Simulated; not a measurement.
# GdCd2: parallel and opposed starts

Wanted: the moments of GdCd2 and the energy of each order that was tried.

Main program and level: unnamed code; LDA with U = 4.8 eV on Gd f; plane-wave spin-polarised DFT, collinear, default PAW files, self-consistent single point.

## Step 1: The structure

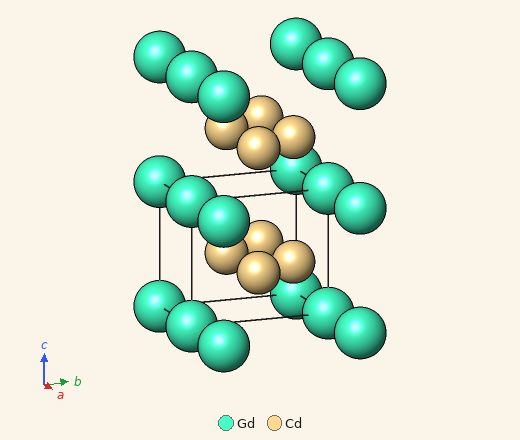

Start, viewed slightly off an axis; gadolinium teal, cadmium orange. 2×1×2 cells are drawn. Some periodic images of atoms are drawn too.

## Step 2: Run 1 (ferro +)

The density is converged from the given moments; the state reached depends on that start.

All moments start parallel, the simplest order.

File input.yaml:

```yaml
crystal:
  lattice:
    - [4.9646396048, 0.0, 0.0]
    - [-2.4823198024, 4.2995040184, 0.0]
    - [0.0, 0.0, 3.4808024]
  atoms:
    - { symbol: Gd, position: [0.0, 0.0, 0.0], spin: 7.0 }
    - { symbol: Cd, position: [0.66666667, 0.33333333, 0.5] }
    - { symbol: Cd, position: [0.33333333, 0.66666667, 0.5] }
magnetization:
  spin_polarized: true
kpoints:
  mp_grid: { grid: [10, 10, 12] }
hamiltonian:
  xc: lda
  hubbard: { sites: [{ species: Gd, l: f, u_eff: 4.8 }] }
scf:
  occupations: { method: fermi_dirac, width: 0.1 }
  lower_state_search: "off"
checkpoint:
  write: ground.run
  compress: false
  write_wavefunctions: false
  write_every: 100000
```

Started as:

```sh
dft run input.yaml --threads 2 --pin off --max-ram 5120MiB --backend cpu --events-out ev --progress --plain --runs-dir out
```

Numbers of over 12 decimals in the logs are rounded to 6 here.

The program printed:

```text
Gd: projections on atomic orbitals take those of the free atom [Kr 4d10] 4f7 5s2 5p6 5d1 6s2, of charge +0.00 (hamiltonian.pseudopotentials.projection_atoms); the dataset's partial waves leave at most 2.5e-4 of an orbital's norm unspanned inside its sphere
Cd: projections on atomic orbitals take those of the free atom [Ar 3d10] 4s2 4p6 4d10 5s2, of charge +0.00 (hamiltonian.pseudopotentials.projection_atoms); the dataset's partial waves leave at most 1.3e-5 of an orbital's norm unspanned inside its sphere
Engine: dft, aarch64-unknown-linux-gnu
Pseudopotentials: kind: paw
Pseudopotential: Gd, paw, valence charge 18, recommended cutoff 420 eV (normal), Gd.paw
Pseudopotential: Cd, paw, valence charge 20, recommended cutoff 420 eV (normal), Cd.paw
Functional definition: SPW92
  exchange = slater_x
  correlation = pw_c
Crystal: 3 atoms, lattice volume = 74.299 Å³
Basis set: ecut = 420 eV, 1469 PW (Γ)
Bands: 39, of which v1, the nominal top of the filled ones, is band 29 counted from 1 (28 counted from 0)
Symmetry: 24 space group operations
Space group: P6/mmm (ITA 191), of the structure as read, at distance tolerance 4.2e-5 Å
Magnetic group: BNS 191.233 (UNI 1463), of the structure as read, at distance tolerance 4.2e-5 Å
k-points: 98 of 1200
Non-local potential: Gd, projectors of the file, l = 0: 3, l = 1: 2, l = 2: 2, l = 3: 3
Non-local potential: Cd, projectors of the file, l = 0: 3, l = 1: 2, l = 2: 2, l = 3: 1
PAW form: soft (Blöchl's): semilocal exchange-correlation on the pseudo side does not see the compensation charge
PAW frozen core: Gd, regenerated for the run's functional, and the local potential with it (the file was generated under x = pbe(κ = 0.804, μ = 0.219515), c = pbe(β = 0.066725))
PAW frozen core: Cd, regenerated for the run's functional, and the local potential with it (the file was generated under x = pbe(κ = 0.804, μ = 0.219515), c = pbe(β = 0.066725))
PAW one-centre angular grid: Gd, 590 points (default); XC on 64 Gauss nodes
PAW one-centre angular grid: Cd, 590 points (default); XC on 64 Gauss nodes
Initial density: superposition of atomic densities (chi_scale 0.1, normalization cell)
Starting moments: Σ|m| = 7 μB on 1 of 3 sites
Initial wavefunctions: pseudopotential atomic-orbital guess
Functional: x = slater, c = lda
SCF iter   1: F=—  HF=-25361.699552 eV  |F-HF|=—  |Δ(HF+E_count)|=         —  Δρ=2.00e-1 (↑1.63e-1 ↓2.00e-1)  dr2=2.50e0  dr2_m=2.22e1  M=7.977 μB ∫|m|=7.983 μB  β_m=1.00  ethr=3.10e-3  ⟨swp⟩=5.8  Hψ=25145  notcnv=0
preconditioner: auto → Kerker (q_TF=auto, 2.618 Å⁻¹)  [metal: Δε(μ)=0.007 eV  Ē_g=11.350 eV  σ=0.100 eV  W_gap=0.02  n_scr=26 (ndim 8)  ℏωp=27.2 eV  f_vac=0.000  D(μ)=2.10/eV (n_scr^D=8)]
spin=Collinear: Kerker preconditioning applied to the charge; magnetization (m = ρ↑ − ρ↓) channel mixes plain (no charge-response kernel on spin).
SCF iter   2: F=—  HF=-25357.700926 eV  |F-HF|=—  |Δ(HF+E_count)|=    4.00e0  Δρ=2.69e-2 (↑1.37e-2 ↓2.69e-2)  dr2=1.05e0  dr2_m=1.00e-1  M=7.763 μB ∫|m|=7.774 μB  β_m=0.30  ethr=3.10e-3  ⟨swp⟩=2.0  Hψ=15203  notcnv=0  defer=91
SCF iter   3: F=—  HF=-25360.865371 eV  |F-HF|=—  |Δ(HF+E_count)|=    3.16e0  Δρ=1.30e-2 (↑1.17e-2 ↓1.30e-2)  dr2=9.52e-2  dr2_m=7.70e-2  M=7.701 μB ∫|m|=7.710 μB  β_m=0.30  ethr=1.81e-3  ⟨swp⟩=2.0  Hψ=13916  notcnv=0  defer=92
SCF iter   4: F=—  HF=-25362.252412 eV  |F-HF|=—  |Δ(HF+E_count)|=    1.39e0  Δρ=8.02e-3 (↑7.88e-3 ↓8.02e-3)  dr2=1.66e-2  dr2_m=4.03e-2  M=7.658 μB ∫|m|=7.666 μB  β_m=0.30  ethr=1.64e-4  ⟨swp⟩=2.5  Hψ=16160  notcnv=0  defer=51
SCF iter   5: F=—  HF=-25362.896919 eV  |F-HF|=—  |Δ(HF+E_count)|=   6.45e-1  Δρ=6.60e-3 (↑6.60e-3 ↓4.60e-3)  dr2=5.71e-3  dr2_m=2.05e-2  M=7.638 μB ∫|m|=7.646 μB  β_m=0.30  ethr=2.86e-5  ⟨swp⟩=2.0  Hψ=12356  notcnv=0  defer=51
SCF iter   6: F=—  HF=-25363.218871 eV  |F-HF|=—  |Δ(HF+E_count)|=   3.22e-1  Δρ=4.79e-3 (↑4.79e-3 ↓2.98e-3)  dr2=2.24e-3  dr2_m=9.86e-3  M=7.623 μB ∫|m|=7.631 μB  β_m=0.30  ethr=9.85e-6  ⟨swp⟩=2.0  Hψ=12983  notcnv=0  defer=51
SCF iter   7: F=—  HF=-25363.379439 eV  |F-HF|=—  |Δ(HF+E_count)|=   1.61e-1  Δρ=2.63e-3 (↑2.27e-3 ↓2.63e-3)  dr2=1.70e-4  dr2_m=4.04e-3  M=7.612 μB ∫|m|=7.620 μB  β_m=0.30  ethr=3.87e-6  ⟨swp⟩=2.0  Hψ=12871  notcnv=0  defer=51
SCF iter   8: F=—  HF=-25363.459060 eV  |F-HF|=—  |Δ(HF+E_count)|=   7.96e-2  Δρ=1.78e-3 (↑1.78e-3 ↓1.70e-3)  dr2=3.31e-5  dr2_m=2.06e-3  M=7.601 μB ∫|m|=7.609 μB  β_m=0.30  ethr=2.93e-7  ⟨swp⟩=2.2  Hψ=11900  notcnv=0  defer=51
SCF iter   9: F=—  HF=-25363.499124 eV  |F-HF|=—  |Δ(HF+E_count)|=   4.01e-2  Δρ=1.29e-3 (↑1.07e-3 ↓1.29e-3)  dr2=5.45e-5  dr2_m=9.40e-4  M=7.593 μB ∫|m|=7.601 μB  β_m=0.30  ethr=5.70e-8  ⟨swp⟩=2.5  Hψ=13677  notcnv=0  defer=49
Mixer restart at iter 9: flushing history
spin-set hold released at iteration 9 (site moments contracting): the magnetisation degrees of freedom join the quasi-Newton model from the next iteration; the mixer history was flushed
SCF iter  10: F=—  HF=-25363.519072 eV  |F-HF|=—  |Δ(HF+E_count)|=   1.99e-2  Δρ=8.94e-4 (↑7.85e-4 ↓8.94e-4)  dr2=2.63e-5  dr2_m=4.76e-4  M=7.586 μB ∫|m|=7.594 μB  β_m=0.65  ethr=5.70e-8  ⟨swp⟩=2.0  Hψ=11833  notcnv=0  defer=49
SCF iter  11: F=—  HF=-25363.539122 eV  |F-HF|=—  |Δ(HF+E_count)|=   2.01e-2  Δρ=3.25e-4 (↑3.25e-4 ↓1.07e-4)  dr2=8.32e-5  dr2_m=2.72e-5  M=7.566 μB ∫|m|=7.574 μB  β_m=0.62  ethr=4.53e-8  ⟨swp⟩=3.1  Hψ=16691  notcnv=0  defer=49
SCF iter  12: F=—  HF=-25363.539100 eV  |F-HF|=—  |Δ(HF+E_count)|=   2.21e-5  Δρ=9.05e-5 (↑9.05e-5 ↓7.41e-5)  dr2=8.92e-6  dr2_m=3.92e-6  M=7.565 μB ∫|m|=7.573 μB  β_m=0.68  ethr=4.53e-8  ⟨swp⟩=2.0  Hψ=11854  notcnv=0  defer=50
SCF iter  13: F=—  HF=-25363.539102 eV  |F-HF|=—  |Δ(HF+E_count)|=   1.93e-6  Δρ=5.68e-5 (↑5.68e-5 ↓3.18e-5)  dr2=5.59e-6  dr2_m=9.06e-7  M=7.564 μB ∫|m|=7.572 μB  β_m=0.75  ethr=1.54e-8  ⟨swp⟩=2.0  Hψ=10962  notcnv=0  defer=50
SCF iter  14: F=—  HF=-25363.539102 eV  |F-HF|=—  |Δ(HF+E_count)|=   3.84e-8  Δρ=1.98e-5 (↑1.98e-5 ↓1.23e-5)  dr2=8.95e-7  dr2_m=1.07e-7  M=7.563 μB ∫|m|=7.571 μB  β_m=0.88  ethr=9.63e-9  ⟨swp⟩=2.1  Hψ=11039  notcnv=0  defer=50
iter 15 met the thresholds in force, and the SCF goes on: an eigenvalue changes by 0.62 meV, over its tolerance of 0.50 meV (output.eigenvalues, Limitations)
SCF iter  15: F=-25363.539102 eV  HF=-25363.539102 eV  |F-HF|=1.66e-8  |Δ(HF+E_count)|=   7.16e-8  Δρ=3.07e-6 (↑3.07e-6 ↓2.45e-6)  dr2=2.66e-8  dr2_m=2.60e-9  M=7.562 μB ∫|m|=7.571 μB  β_m=0.94  ethr=1.72e-10  ⟨swp⟩=1.3  Hψ=20645  notcnv=0
SCF iter  16: F=-25363.539102 eV  HF=-25363.539102 eV  |F-HF|=4.62e-10  |Δ(HF+E_count)|=   3.61e-9  Δρ=5.47e-7 (↑5.47e-7 ↓5.00e-7)  dr2=1.11e-9  dr2_m=6.63e-12  M=7.562 μB ∫|m|=7.571 μB  ethr=4.59e-11  ⟨swp⟩=1.2  Hψ=18742  notcnv=0
SCF 1 converged in 16 iterations: F = -25363.539102 eV  dr2 = 1.11e-9
  greatest PAW one-centre occupation: 1.000 electrons in one spin orbital (limit 2), on the Cd atom at site 2 (counted from 0), in its partial waves of l = 0
SCF converged after 16 iterations
an eigenvalue changed by more than its tolerance at an iteration that met the thresholds in force, so the SCF went on 1 time: the last check found none over its tolerance
Magnetization: 7.5624 μB (32.7812 up, 25.2188 down)
Absolute magnetization: 7.5724 μB (∫|ρ↑−ρ↓|, with the PAW one-centre terms)
Spin contamination: 0.0221 ħ² per cell (⟨S²⟩ above its minimum at these occupations)
Per-site moments (μB) at R_I (Å): [(7.277633, 1.383252), (0.00902315, 1.182364), (0.00902315, 1.182364)]
Free energy (F): -25363.539102 eV
Harris-Foulkes:  -25363.539102 eV  (|F-HF|=4.62e-10)
Internal energy: -25363.467195 eV  (E = F + TS)
E sigma→0 (E₀):  -25363.503148 eV
Entropy (-TS):   -0.071907 eV (-23.969 meV/atom)
Fermi energy:    13.519608 eV
--- Per-component energies (eV) ---
  E_band       = -851.616529
  E_kinetic    = 1414.392804
  E_local      = -8212.662085  (includes V_loc(G=0)·N_el)
  E_nonlocal   = 369.116056
  E_hartree    = 3737.170115
  E_xc         = -584.533495
  E_vxc        = -698.056703  (∫ρ·V_xc dr)
  E_hubbard    = 0.052873  (on-site DFT+U / exact-exchange correction)
  E_vhub       = -16.736600  (the Hubbard potential's part of the band-sum identity)
  E_paw        = -14134.262888  (= ΣΔE_a)
  E_vpaw       = -1182.010615  (= ΣTr[D̂ρ^β])
  E_aug_tail   = 0.000021  (compensation charges beyond the density's cutoff)
  E_ewald      = -7955.552767
  E_core_change = 2.812171  (= ΣΔE_core)
  E_smearing   = -0.071907  (= −TS)
  E_closure    = 0.000000  (closes the sum)
  Σ components = -25363.539102   (vs F -25363.539102, Δ=0.00e0)
Occupation matrices written to <dir>
```

Wall time 24 s (2 threads of Arm Neoverse V2, shared host); peak memory 0.7 GiB; 47 s of CPU time.

Site moment by atom:

| atom | site moment (μB) |
| --- | --- |
| Gd1 | 7.28 |
| Cd2 | 0.01 |
| Cd3 | 0.01 |

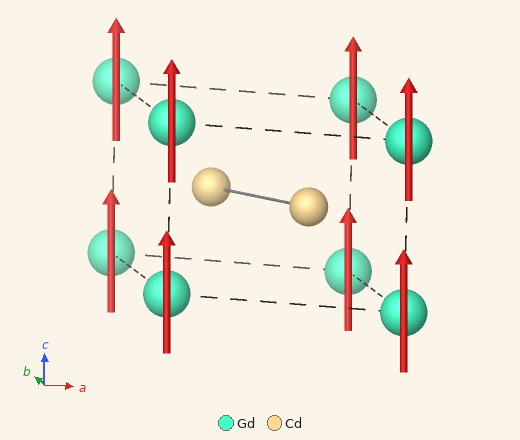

Site moment as arrows, the longest 7.28 μB. Up and down stand for the sign. Arrows give size and sign along the axis of quantisation, drawn up and down the page. Some periodic images of atoms are drawn too.

The run ends ferromagnetic, with moments up to 7.28 μB.

## Step 3: Run 2 (antiferro q=(0,1/2,0) +−)

Wavevectors q are in fractions of the reciprocal vectors of the first cell as typed.

Now an order with opposed moments, at the same cutoff and smearing.

The cell is doubled to 6 atoms to hold this order.

input.yaml, the sections that differ from step 2:

```yaml
crystal:
  lattice:
    - [4.9646396048, 0.0, 0.0]
    - [-4.9646396048, 8.5990080368, 0.0]
    - [0.0, 0.0, 3.4808024]
  atoms:
    - { symbol: Gd, position: [0.0, 0.0, 0.0], spin: 7.0 }
    - { symbol: Gd, position: [0.0, 0.5, 0.0], spin: -7.0 }
    - { symbol: Cd, position: [0.66666667, 0.166666665, 0.5] }
    - { symbol: Cd, position: [0.66666667, 0.666666665, 0.5] }
    - { symbol: Cd, position: [0.33333333, 0.333333335, 0.5] }
    - { symbol: Cd, position: [0.33333333, 0.833333335, 0.5] }
kpoints:
  mp_grid: { grid: [10, 5, 12] }
# magnetization, hamiltonian, scf, checkpoint: as in step 2
```

The program printed:

```text
[...]
Crystal: 6 atoms, lattice volume = 148.599 Å³
Basis set: ecut = 420 eV, 2919 PW (Γ)
Bands: 78, of which v1, the nominal top of the filled ones, is band 58 counted from 1 (57 counted from 0)
Symmetry: 8 space group operations
[...]
k-points: 126 of 600
[...]
Starting moments: Σ|m| = 14 μB on 2 of 6 sites
Starting magnetic order: antiferromagnet; a translation exchanges its spin sublattices: spin-degenerate at every k-point
[...]
SCF iter   1: F=—  HF=-50723.400504 eV  |F-HF|=—  |Δ(HF+E_count)|=         —  Δρ=1.83e-1 (↑1.83e-1 ↓1.83e-1)  dr2=5.01e0  dr2_m=4.43e1  M=0.000 μB ∫|m|=15.826 μB  β_m=1.00  ethr=3.10e-3  ⟨swp⟩=5.7  Hψ=32151  notcnv=0  defer=111
[...]
SCF iter  16: F=-50727.065195 eV  HF=-50727.065195 eV  |F-HF|=8.88e-10  |Δ(HF+E_count)|=  5.53e-10  Δρ=5.07e-7 (↑5.07e-7 ↓5.07e-7)  dr2=2.28e-9  dr2_m=2.15e-11  M=0.000 μB ∫|m|=15.042 μB  ethr=4.19e-11  ⟨swp⟩=1.0  Hψ=24996  notcnv=0
SCF 1 converged in 16 iterations: F = -50727.065195 eV  dr2 = 2.28e-9
[...]
SCF converged after 16 iterations
[...]
Magnetization: 0.0000 μB (58.0000 up, 58.0000 down)
Absolute magnetization: 15.0516 μB (∫|ρ↑−ρ↓|, with the PAW one-centre terms)
[...]
Per-site moments (μB) at R_I (Å): [(7.264676, 1.383252), (-7.264676, 1.383252), (0.0035063, 1.182364), (-0.0035063, 1.182364), (-0.0035063, 1.182364), (0.0035063, 1.182364)]
Free energy (F): -50727.065195 eV
[...]
Internal energy: -50726.919974 eV  (E = F + TS)
E sigma→0 (E₀):  -50726.992584 eV
Entropy (-TS):   -0.145221 eV (-24.204 meV/atom)
Fermi energy:    13.529715 eV
[...]
Occupation matrices written to <dir>
```

Wall time 86 s (2 threads); peak memory 2.1 GiB; 2.7 min of CPU time.

Site moment by atom:

| atom | site moment (μB) |
| --- | --- |
| Gd1 | 7.26 |
| Gd2 | -7.26 |
| Cd3 | 0.00 |
| Cd4 | 0.00 |
| Cd5 | 0.00 |
| Cd6 | 0.00 |

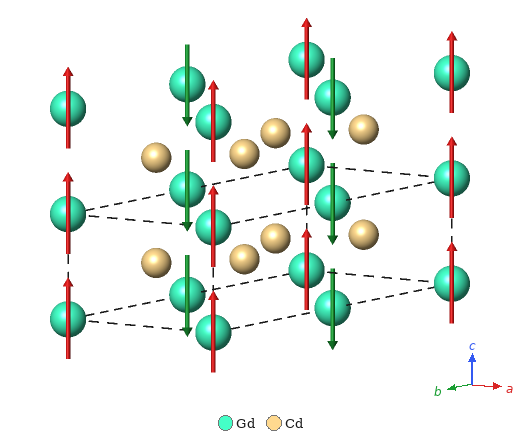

Site moment as arrows, the longest 7.26 μB. Up and down stand for the sign. Arrows give size and sign along the axis of quantisation, drawn up and down the page. The two directions have two colours. 1×1×2 cells are drawn. Some periodic images of atoms are drawn too.

The run ends antiferromagnetic, with moments up to 7.26 μB, 2.17 meV an atom above the first run in free energy.

(Continued in part 2 of 2.)

[Logs and program files are shortened in this print: banners, set-up blocks, solver, clock and traceback lines can be left out without a mark of their own.]

[Logs are printed without paths, hosts, clocks, repeated set-up lines and the standing remarks that a program may print on its own settings, such as how far it seeks lower states.]

[Hosts, paths, dates, database ids (printed as entryN), source tags and the programs' standing remarks are cut or masked in the printed files.]

[Where a cell is said to come from a database of computed structures, the database is the Materials Project.]
